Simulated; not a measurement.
**Mo₁₈SeS₃₅: geometry relaxation (part 1 of 4)**

Mo₁₈SeS₃₅ (defect cell, 54 atoms in the cell), computed with DFT PBE, scalar-relativistic, plane waves, PAW, spin-polarised.

The structure derives from a Materials Project entry.

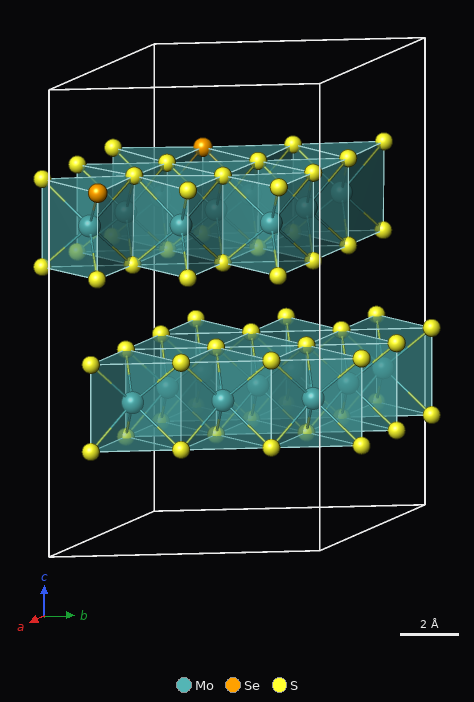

**Figure 1.** The structure as given in the input (polyhedral view of the cell of the calculation, with the vacuum cut short, seen slightly off an axis; polyhedra are completed across the faces of the cell). An atom can appear more than once, as a periodic image.

Input file
```yaml
crystal:
  lattice:
    - [9.553624, 0.0, 0.0]
    - [-4.776812, 8.273681, 0.0]
    - [0.0, 0.0, 21.670535]
  atoms:
    - { symbol: Mo, position: [0.2207417372, 0.1101169191, 0.14875886], spin: 0.5 }
    - { symbol: Mo, position: [0.2267440794, 0.4448143031, 0.1493446732], spin: 0.5 }
    - { symbol: Mo, position: [0.222222, 0.777778, 0.14884] }
    - { symbol: Mo, position: [0.555556, 0.111111, 0.14884] }
    - { symbol: Mo, position: [0.555556, 0.444444, 0.14884] }
    - { symbol: Mo, position: [0.555556, 0.777778, 0.14884] }
    - { symbol: Mo, position: [0.8891840552, 0.1067295823, 0.1508342396], spin: 0.5 }
    - { symbol: Mo, position: [0.888889, 0.444444, 0.14884] }
    - { symbol: Mo, position: [0.888889, 0.777778, 0.14884] }
    - { symbol: Mo, position: [0.111111, 0.222222, 0.85116] }
    - { symbol: Mo, position: [0.111111, 0.555556, 0.85116] }
    - { symbol: Mo, position: [0.111111, 0.888889, 0.85116] }
    - { symbol: Mo, position: [0.444444, 0.222222, 0.85116] }
    - { symbol: Mo, position: [0.444444, 0.555556, 0.85116] }
    - { symbol: Mo, position: [0.444444, 0.888889, 0.85116] }
    - { symbol: Mo, position: [0.777778, 0.222222, 0.85116] }
    - { symbol: Mo, position: [0.777778, 0.555556, 0.85116] }
    - { symbol: Mo, position: [0.777778, 0.888889, 0.85116] }
    - { symbol: Se, position: [0.1102421276, 0.2228702732, 0.2203042691], spin: 0.5 }
    - { symbol: S, position: [0.112799626, 0.5568266302, 0.2214257029] }
    - { symbol: S, position: [0.1073466704, 0.8902293111, 0.2226469932] }
    - { symbol: S, position: [0.4418246374, 0.2189321393, 0.2197128688] }
    - { symbol: S, position: [0.4433432041, 0.5562485008, 0.2194555444] }
    - { symbol: S, position: [0.444444, 0.888889, 0.220375] }
    - { symbol: S, position: [0.7771455347, 0.228202729, 0.2236445544] }
    - { symbol: S, position: [0.777778, 0.555556, 0.220375] }
    - { symbol: S, position: [0.775816998, 0.8883740869, 0.221586671] }
    - { symbol: S, position: [0.222222, 0.111111, 0.922749] }
    - { symbol: S, position: [0.222222, 0.444444, 0.922749] }
    - { symbol: S, position: [0.222222, 0.777778, 0.922749] }
    - { symbol: S, position: [0.555556, 0.111111, 0.922749] }
    - { symbol: S, position: [0.555556, 0.444444, 0.922749] }
    - { symbol: S, position: [0.555556, 0.777778, 0.922749] }
    - { symbol: S, position: [0.888889, 0.111111, 0.922749] }
    - { symbol: S, position: [0.888889, 0.444444, 0.922749] }
    - { symbol: S, position: [0.888889, 0.777778, 0.922749] }
    - { symbol: S, position: [0.1162575755, 0.2224907911, 0.078749615] }
    - { symbol: S, position: [0.111111, 0.555556, 0.077251] }
    - { symbol: S, position: [0.111111, 0.888889, 0.077251] }
    - { symbol: S, position: [0.444444, 0.222222, 0.077251] }
    - { symbol: S, position: [0.444444, 0.555556, 0.077251] }
    - { symbol: S, position: [0.444444, 0.888889, 0.077251] }
    - { symbol: S, position: [0.777778, 0.222222, 0.077251] }
    - { symbol: S, position: [0.777778, 0.555556, 0.077251] }
    - { symbol: S, position: [0.777778, 0.888889, 0.077251] }
    - { symbol: S, position: [0.222222, 0.111111, 0.779625] }
    - { symbol: S, position: [0.222222, 0.444444, 0.779625] }
    - { symbol: S, position: [0.222222, 0.777778, 0.779625] }
    - { symbol: S, position: [0.555556, 0.111111, 0.779625] }
    - { symbol: S, position: [0.555556, 0.444444, 0.779625] }
    - { symbol: S, position: [0.555556, 0.777778, 0.779625] }
    - { symbol: S, position: [0.888889, 0.111111, 0.779625] }
    - { symbol: S, position: [0.888889, 0.444444, 0.779625] }
    - { symbol: S, position: [0.888889, 0.777778, 0.779625] }
magnetization:
  spin_polarized: true
basis:
  ecutwfc: 420
  fft_grid_basis: typed
kpoints:
  mp_grid: { grid: [3, 3, 1] }
hamiltonian:
  xc: pbe
  pseudopotentials: { kind: paw }
scf:
  occupations: { method: gaussian, width: 0.05 }
output:
  forces: true
  stress: false
  eigenvalues: false
  bader: false
  write_density: false
  volumetric_format: npy
  populations: true
relax:
  adjacent_minimum: "off"
  max_steps: 30
  f_tol: 0.05
```

Launched with:
```bash
dft run input.yaml --threads 8 --pin off --max-ram 16384MiB --backend cpu --events-out ev --progress --plain --runs-dir out
```

The program's output
```
settings of this run that can trade accuracy for cost: output.eigenvalues: false. Do not mix this run's numbers with those of runs without the same settings; the input reference describes each key
Engine: dft, aarch64-unknown-linux-gnu
Pseudopotentials: kind: paw
Pseudopotential: Mo, paw, valence charge 14, recommended cutoff 420 eV (normal), Mo.paw
Pseudopotential: Se, paw, valence charge 16, recommended cutoff 420 eV (normal), Se.paw
Pseudopotential: S, paw, valence charge 6, recommended cutoff 420 eV (normal), S.paw
Functional definition: PBE
  parameter kappa = 0.804
  parameter beta = 0.06672455060314922
  exchange = pbe_x(kappa = kappa, mu = beta*pi^2/3)
  correlation = pbe_c(beta = beta)
Crystal: 54 atoms, lattice volume = 1712.918 Å³
Basis set: ecut = 420 eV, 33385 PW (Γ), exchange–correlation on 128×128×300 points (8 copies of the dense FFT grid, shifted against one another)
Bands: 294, of which v1, the nominal top of the filled ones, is band 239 counted from 1 (238 counted from 0)
Symmetry: 1 space group operations
Space group: P1 (ITA 1), of the structure as read, at distance tolerance 1.2e-4 Å
Magnetic group: BNS 1.1 (UNI 1), of the structure as read, at distance tolerance 1.2e-4 Å
k-points: 5 of 9 (time reversal used)
Non-local potential: Mo, projectors of the file, l = 0: 3, l = 1: 2, l = 2: 2, l = 3: 1
Non-local potential: Se, projectors of the file, l = 0: 2, l = 1: 2, l = 2: 3, l = 3: 1
Non-local potential: S, projectors of the file, l = 0: 2, l = 1: 2, l = 2: 2
PAW form: soft (Blöchl's): semilocal exchange-correlation on the pseudo side does not see the compensation charge
PAW one-centre angular grid: Mo, 590 points (default); XC on 64 Gauss nodes
PAW one-centre angular grid: Se, 590 points (default); XC on 64 Gauss nodes
PAW one-centre angular grid: S, 110 points (default); XC on 64 Gauss nodes
Starting moments: Σ|m| = 2 μB on 4 of 54 sites
Initial wavefunctions: pseudopotential atomic-orbital guess
Functional: x = pbe(κ = 0.804, μ = 0.2195149727645171), c = pbe(β = 0.06672455060314922)
SCF iter   1: F=—  HF=-126321.732129 eV  |F-HF|=—  |Δ(HF+E_count)|=         —  Δρ=3.34e-2 (↑3.34e-2 ↓3.24e-2)  dr2=1.14e2  dr2_m=1.09e-1  M=0.000 μB ∫|m|=1.094 μB  β_m=0.30  ethr=3.10e-3  ⟨swp⟩=7.7  Hψ=13384  notcnv=0
Mixer restart at iter 1: flushing history
preconditioner: auto → Resta (q_TF=auto, 2.205 Å⁻¹)  ε∞=4.6  [insulator: Δε(μ)=1.195 eV  Ē_g=8.536 eV  σ=0.050 eV  W_gap=1.00  n_scr=332 (ndim 8)  ℏωp=16.1 eV  f_vac=0.404  D(μ)=0.00/eV (n_scr^D=0)  ε∞_Penn≈4.6  vacuum switching on, ρ_ref=5.3e-3 e/Å³]
spin=Collinear: Resta preconditioning applied to the charge; magnetization (m = ρ↑ − ρ↓) channel mixes plain (no charge-response kernel on spin).
SCF iter   2: F=—  HF=-126300.455152 eV  |F-HF|=—  |Δ(HF+E_count)|=    2.13e1  Δρ=1.44e-2 (↑1.44e-2 ↓1.36e-2)  dr2=1.48e1  dr2_m=5.95e-2  M=0.000 μB ∫|m|=0.947 μB  β_m=0.35  ethr=3.10e-3  ⟨swp⟩=3.0  Hψ=5808  notcnv=0  defer=421
SCF iter   3: F=—  HF=-126297.371338 eV  |F-HF|=—  |Δ(HF+E_count)|=    3.08e0  Δρ=7.61e-3 (↑7.61e-3 ↓7.47e-3)  dr2=4.15e0  dr2_m=2.54e-2  M=0.000 μB ∫|m|=0.761 μB  β_m=0.55  ethr=3.10e-3  ⟨swp⟩=2.0  Hψ=4053  notcnv=0  defer=428
SCF iter   4: F=—  HF=-126296.761967 eV  |F-HF|=—  |Δ(HF+E_count)|=   6.09e-1  Δρ=2.85e-3 (↑2.85e-3 ↓2.63e-3)  dr2=7.06e-1  dr2_m=5.02e-3  M=0.000 μB ∫|m|=0.472 μB  β_m=0.55  ethr=8.68e-4  ⟨swp⟩=2.7  Hψ=4358  notcnv=0  defer=428
SCF iter   5: F=—  HF=-126296.721944 eV  |F-HF|=—  |Δ(HF+E_count)|=   4.00e-2  Δρ=1.34e-3 (↑1.26e-3 ↓1.34e-3)  dr2=2.31e-1  dr2_m=1.95e-3  M=0.000 μB ∫|m|=0.332 μB  β_m=0.54  ethr=1.48e-4  ⟨swp⟩=3.0  Hψ=4601  notcnv=0  defer=428
SCF iter   6: F=—  HF=-126296.712449 eV  |F-HF|=—  |Δ(HF+E_count)|=         —  Δρ=6.36e-4 (↑6.36e-4 ↓6.30e-4)  dr2=4.21e-2  dr2_m=2.30e-3  M=0.000 μB ∫|m|=0.156 μB  β_m=0.54  ethr=4.82e-5  ⟨swp⟩=2.1  Hψ=4327  notcnv=0  defer=425
SCF iter   7: F=—  HF=-126296.714295 eV  |F-HF|=—  |Δ(HF+E_count)|=   1.85e-3  Δρ=4.34e-4 (↑4.34e-4 ↓3.80e-4)  dr2=2.27e-2  dr2_m=6.63e-4  M=0.000 μB ∫|m|=0.095 μB  β_m=0.53  ethr=8.81e-6  ⟨swp⟩=2.0  Hψ=4666  notcnv=0  defer=425
SCF iter   8: F=—  HF=-126296.714327 eV  |F-HF|=—  |Δ(HF+E_count)|=   3.13e-5  Δρ=2.76e-4 (↑2.76e-4 ↓2.56e-4)  dr2=8.44e-3  dr2_m=3.58e-4  M=0.000 μB ∫|m|=0.073 μB  β_m=0.61  ethr=4.75e-6  ⟨swp⟩=2.0  Hψ=4035  notcnv=0  defer=425
SCF iter   9: F=—  HF=-126296.715316 eV  |F-HF|=—  |Δ(HF+E_count)|=   9.90e-4  Δρ=1.13e-4 (↑1.13e-4 ↓1.00e-4)  dr2=1.20e-3  dr2_m=6.52e-5  M=0.000 μB ∫|m|=0.034 μB  β_m=0.68  ethr=1.76e-6  ⟨swp⟩=2.0  Hψ=4131  notcnv=0  defer=425
SCF iter  10: F=—  HF=-126296.715603 eV  |F-HF|=—  |Δ(HF+E_count)|=   2.87e-4  Δρ=5.75e-5 (↑5.53e-5 ↓5.75e-5)  dr2=5.88e-4  dr2_m=4.15e-6  M=0.000 μB ∫|m|=0.009 μB  β_m=0.52  ethr=2.51e-7  ⟨swp⟩=2.0  Hψ=4497  notcnv=0  defer=425
SCF iter  11: F=—  HF=-126296.715558 eV  |F-HF|=—  |Δ(HF+E_count)|=   4.47e-5  Δρ=1.54e-5 (↑1.35e-5 ↓1.54e-5)  dr2=2.38e-5  dr2_m=2.68e-7  M=0.000 μB ∫|m|=0.003 μB  β_m=0.55  ethr=1.23e-7  ⟨swp⟩=2.0  Hψ=3726  notcnv=0  defer=425
SCF iter  12: F=-126296.715567 eV  HF=-126296.715569 eV  |F-HF|=1.57e-6  |Δ(HF+E_count)|=   1.03e-5  Δρ=9.47e-6 (↑9.47e-6 ↓8.71e-6)  dr2=8.15e-6  dr2_m=1.04e-7  M=0.000 μB ∫|m|=0.002 μB  ethr=4.98e-9  ⟨swp⟩=2.0  Hψ=8526  notcnv=0
WARN: the starting moments were not kept: the SCF closed with an absolute magnetisation of 1.6e-3 μB, where they sum to 2 μB in size (4 sites). That is at most 0.1 of that sum. Measured as dr2_m measures the in/out step, that magnetisation stands 4.5e-8 eV from none, at or under the dr2_threshold of 6.3e-5 eV: it is no larger than a step whose dr2_m would equal this threshold. The system may hold no moment; this SCF shows only that its start led to no more than that. To try another start: raise the starting moments (crystal.atoms[].spin, magnetization.per_species, magnetization.initial_magnetization, or on a non-collinear deck that types none of these the spinor_matrix: blocks that start its atoms; where the total moment is fixed, keep their sum and leave initial_magnetization as it is; typed ones take the place of any that the run laid by itself, positive ones on a crystal's lanthanoids without a Hubbard term where scf.initial_density.shell_occupations: [] is typed) or, if the notice of its spin-set hold's release reads "site moments contracting" or "site moments show no strong build", lengthen the hold (scf.mixing.spin_hold: { on: { confirm: 4 } }). Each may lead to a state that holds a moment. A second SCF, from the converged charge density, with the starting moments and any scf.initial_density.shell_occupations laid on it anew, would have followed, and was not run: the deck does not ask for one (magnetization.retry_lost_moments is false, the default). To let it run, set magnetization.retry_lost_moments: true and run the deck again, where that key's refused combinations let it; where memory then withholds it, that run's warning says so.
SCF 1 converged in 12 iterations: F = -126296.715567 eV  dr2 = 8.15e-6
  greatest PAW one-centre occupation: 1.000 electrons in one spin orbital (limit 2), on the Se atom at site 18 (counted from 0), in its partial waves of l = 2
relax step   1: F+E_penalty+E_count = -126296.71556722 eV  Δ(F+E_penalty+E_count) = +0.000e0 eV  max|allowed force component| = 3.670e0 eV/Å  Δτ_max = 0.0000 Å  (12 SCF iters, dr2 threshold 6.25e-5 eV, accepted)
Initial density: handed on by an earlier stage of this run
Starting moments: Σ|m| = 2 μB on 4 of 54 sites; this step starts from the density that it was given
Initial wavefunctions: those handed on with the density
iter 1 solved again at ethr=2.32e-5 eV; its pass at ethr=3.10e-3 eV (dr2=1.11e-1 eV) is discarded
SCF iter   1: F=—  HF=-126297.124512 eV  |F-HF|=—  |Δ(HF+E_count)|=         —  Δρ=2.92e-3 (↑2.92e-3 ↓2.56e-3)  dr2=1.12e-1  dr2_m=8.90e-2  M=0.000 μB ∫|m|=0.043 μB  β_m=0.65  ethr=2.32e-5  ⟨swp⟩=2.1  Hψ=11862  notcnv=0  defer=442
preconditioner: auto → Resta (q_TF=auto, 2.205 Å⁻¹)  ε∞=5.5  [insulator: Δε(μ)=1.317 eV  Ē_g=7.652 eV  σ=0.050 eV  W_gap=1.00  n_scr=332 (ndim 8)  ℏωp=16.1 eV  f_vac=0.412  D(μ)=0.00/eV (n_scr^D=0)  ε∞_Penn≈5.5  vacuum switching on, ρ_ref=4.2e-3 e/Å³]
spin=Collinear: Resta preconditioning applied to the charge; magnetization (m = ρ↑ − ρ↓) channel mixes plain (no charge-response kernel on spin).
SCF iter   2: F=—  HF=-126297.216478 eV  |F-HF|=—  |Δ(HF+E_count)|=   9.20e-2  Δρ=1.22e-3 (↑1.22e-3 ↓1.15e-3)  dr2=8.33e-2  dr2_m=1.25e-2  M=0.000 μB ∫|m|=0.020 μB  β_m=0.55  ethr=2.32e-5  ⟨swp⟩=2.0  Hψ=5235  notcnv=0  defer=442
SCF iter   3: F=—  HF=-126297.256279 eV  |F-HF|=—  |Δ(HF+E_count)|=   3.98e-2  Δρ=8.44e-4 (↑8.44e-4 ↓8.32e-4)  dr2=9.32e-2  dr2_m=3.13e-3  M=0.000 μB ∫|m|=0.012 μB  β_m=0.55  ethr=1.74e-5  ⟨swp⟩=2.0  Hψ=4862  notcnv=0  defer=442
SCF iter   4: F=—  HF=-126297.262930 eV  |F-HF|=—  |Δ(HF+E_count)|=   6.65e-3  Δρ=2.27e-4 (↑2.23e-4 ↓2.27e-4)  dr2=8.30e-3  dr2_m=1.12e-4  M=0.000 μB ∫|m|=0.005 μB  β_m=0.67  ethr=1.74e-5  ⟨swp⟩=2.0  Hψ=4016  notcnv=0  defer=442
SCF iter   5: F=—  HF=-126297.265805 eV  |F-HF|=—  |Δ(HF+E_count)|=   2.88e-3  Δρ=1.81e-4 (↑1.81e-4 ↓1.80e-4)  dr2=5.80e-3  dr2_m=5.11e-6  M=0.000 μB ∫|m|=0.002 μB  β_m=0.56  ethr=1.74e-6  ⟨swp⟩=2.2  Hψ=4333  notcnv=0  defer=446
SCF iter   6: F=—  HF=-126297.265058 eV  |F-HF|=—  |Δ(HF+E_count)|=   7.48e-4  Δρ=5.19e-5 (↑5.19e-5 ↓5.07e-5)  dr2=2.09e-4  dr2_m=1.93e-7  M=0.000 μB ∫|m|=0.001 μB  β_m=0.69  ethr=1.21e-6  ⟨swp⟩=2.0  Hψ=3952  notcnv=0  defer=448
SCF iter   7: F=—  HF=-126297.265123 eV  |F-HF|=—  |Δ(HF+E_count)|=   6.57e-5  Δρ=2.82e-5 (↑2.81e-5 ↓2.82e-5)  dr2=1.39e-4  dr2_m=2.17e-8  M=0.000 μB ∫|m|=0.000 μB  β_m=0.60  ethr=4.37e-8  ⟨swp⟩=3.0  Hψ=5370  notcnv=0  defer=448
SCF iter   8: F=—  HF=-126297.265131 eV  |F-HF|=—  |Δ(HF+E_count)|=   7.98e-6  Δρ=1.35e-5 (↑1.32e-5 ↓1.35e-5)  dr2=3.25e-5  dr2_m=8.19e-9  M=0.000 μB ∫|m|=0.000 μB  β_m=0.53  ethr=2.90e-8  ⟨swp⟩=2.0  Hψ=3820  notcnv=0  defer=448
SCF iter   9: F=—  HF=-126297.265143 eV  |F-HF|=—  |Δ(HF+E_count)|=   1.19e-5  Δρ=6.10e-6 (↑5.76e-6 ↓6.10e-6)  dr2=6.65e-6  dr2_m=7.80e-9  M=0.000 μB ∫|m|=0.000 μB  β_m=0.62  ethr=6.79e-9  ⟨swp⟩=2.0  Hψ=3851  notcnv=0  defer=448
SCF iter  10: F=-126297.265125 eV  HF=-126297.265158 eV  |F-HF|=3.30e-5  |Δ(HF+E_count)|=   1.47e-5  Δρ=1.31e-5 (↑1.29e-5 ↓1.31e-5)  dr2=3.57e-5  dr2_m=4.49e-9  M=0.000 μB ∫|m|=0.000 μB  ethr=1.39e-9  ⟨swp⟩=1.0  Hψ=8160  notcnv=0
the starting moments were not kept: the SCF closed with an absolute magnetisation of 1.2e-4 μB, where they sum to 2 μB in size (4 sites). That is at most 0.1 of that sum. Measured as dr2_m measures the in/out step, that magnetisation stands 5.0e-10 eV from none, at or under the dr2_threshold of 1.0e-4 eV: it is no larger than a step whose dr2_m would equal this threshold.
SCF 2 converged in 10 iterations: F = -126297.265125 eV  dr2 = 3.57e-5
[... from here on the iterations of each SCF are left out, up to the last one ...]
relax step   2: F+E_penalty+E_count = -126297.26512488 eV  Δ(F+E_penalty+E_count) = -5.496e-1 eV  max|allowed force component| = 3.617e-1 eV/Å  Δτ_max = 0.1918 Å  (10 SCF iters, dr2 threshold 1.00e-4 eV, accepted)
preconditioner: auto → Resta (q_TF=auto, 2.205 Å⁻¹)  ε∞=5.4  [insulator: Δε(μ)=1.367 eV  Ē_g=7.676 eV  σ=0.050 eV  W_gap=1.00  n_scr=332 (ndim 8)  ℏωp=16.1 eV  f_vac=0.408  D(μ)=0.00/eV (n_scr^D=0)  ε∞_Penn≈5.4  vacuum switching on, ρ_ref=4.3e-3 e/Å³]
spin=Collinear: Resta preconditioning applied to the charge; magnetization (m = ρ↑ − ρ↓) channel mixes plain (no charge-response kernel on spin).
the starting moments were not kept: the SCF closed with an absolute magnetisation of 3.8e-5 μB, where they sum to 2 μB in size (4 sites). That is at most 0.1 of that sum. Measured as dr2_m measures the in/out step, that magnetisation stands 1.6e-11 eV from none, at or under the dr2_threshold of 8.2e-6 eV: it is no larger than a step whose dr2_m would equal this threshold.
SCF 3 converged in 10 iterations: F = -126297.346155 eV  dr2 = 5.95e-6
relax step   3: F+E_penalty+E_count = -126297.34615530 eV  Δ(F+E_penalty+E_count) = -8.103e-2 eV  max|allowed force component| = 7.109e-2 eV/Å  Δτ_max = 0.0938 Å  (10 SCF iters, dr2 threshold 8.18e-6 eV, accepted)
preconditioner: auto → Resta (q_TF=auto, 2.205 Å⁻¹)  ε∞=5.4  [insulator: Δε(μ)=1.435 eV  Ē_g=7.668 eV  σ=0.050 eV  W_gap=1.00  n_scr=332 (ndim 8)  ℏωp=16.1 eV  f_vac=0.407  D(μ)=0.00/eV (n_scr^D=0)  ε∞_Penn≈5.4  vacuum switching on, ρ_ref=4.3e-3 e/Å³]
spin=Collinear: Resta preconditioning applied to the charge; magnetization (m = ρ↑ − ρ↓) channel mixes plain (no charge-response kernel on spin).
the starting moments were not kept: the SCF closed with an absolute magnetisation of 6.2e-6 μB, where they sum to 2 μB in size (4 sites). That is at most 0.1 of that sum. Measured as dr2_m measures the in/out step, that magnetisation stands 4.5e-13 eV from none, at or under the dr2_threshold of 1.0e-7 eV: it is no larger than a step whose dr2_m would equal this threshold.
SCF 4 converged in 13 iterations: F = -126297.400243 eV  dr2 = 4.39e-8
relax step   4: F+E_penalty+E_count = -126297.40024325 eV  Δ(F+E_penalty+E_count) = -5.409e-2 eV  max|allowed force component| = 4.150e-2 eV/Å  Δτ_max = 0.1228 Å  (13 SCF iters, accepted)
preconditioner: auto → Resta (q_TF=auto, 2.205 Å⁻¹)  ε∞=5.4  [insulator: Δε(μ)=1.485 eV  Ē_g=7.673 eV  σ=0.050 eV  W_gap=1.00  n_scr=332 (ndim 8)  ℏωp=16.1 eV  f_vac=0.413  D(μ)=0.00/eV (n_scr^D=0)  ε∞_Penn≈5.4  vacuum switching on, ρ_ref=4.3e-3 e/Å³]
spin=Collinear: Resta preconditioning applied to the charge; magnetization (m = ρ↑ − ρ↓) channel mixes plain (no charge-response kernel on spin).
the starting moments were not kept: the SCF closed with an absolute magnetisation of 2.7e-6 μB, where they sum to 2 μB in size (4 sites). That is at most 0.1 of that sum. Measured as dr2_m measures the in/out step, that magnetisation stands 6.6e-14 eV from none, at or under the dr2_threshold of 1.0e-7 eV: it is no larger than a step whose dr2_m would equal this threshold.
SCF 5 converged in 14 iterations: F = -126297.421911 eV  dr2 = 8.50e-8
```

Run time: the run behind this (54 atoms in its input) took 20 min of wall time on 8 threads of Arm Neoverse V2, with a peak memory of 12 GiB. The host was shared, so the time is rough. The program was a development build.
